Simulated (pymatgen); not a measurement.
# Reading strain from powder lines: Ti₃Bi₄O₁₂

Ti₃Bi₄O₁₂ in the tetragonal space group I4/mmm, a = 3.838 Å and c = 33.242 Å (computed by DFT). Kinematic patterns for Cu Kα₁ radiation (1.5406 Å), computed for this cell and for copies with all axes scaled by −1.0 % and +2.0 %.

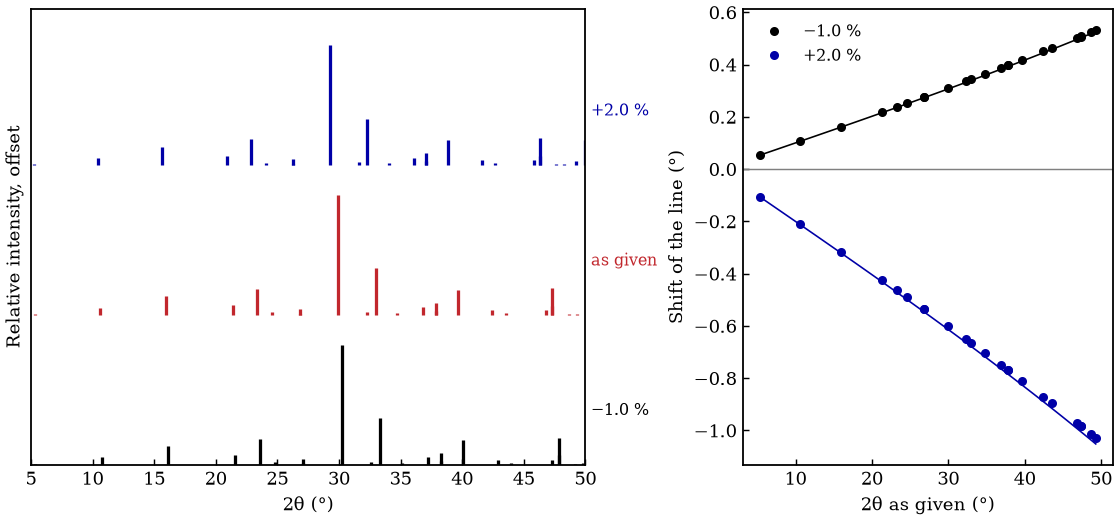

When every axis grows by 2.0 %, (002) at 5.31° moves by −0.10° and (0 0 18) at 49.30° by −1.03°. Differentiating Bragg's law gives Δ(2θ) = −2 tan θ · Δd/d (the curves on the right), so the same strain shifts lines at high angles most. That's why lattice constants are best taken from them. The run says nothing on whether this crystal structure is the stable one.

Measured cost of the runs behind these results (pymatgen, X-ray powder pattern, Ti3Bi4O12): 3 runs, 1.3 s each, on 1 thread of Arm Neoverse V2, shared host.
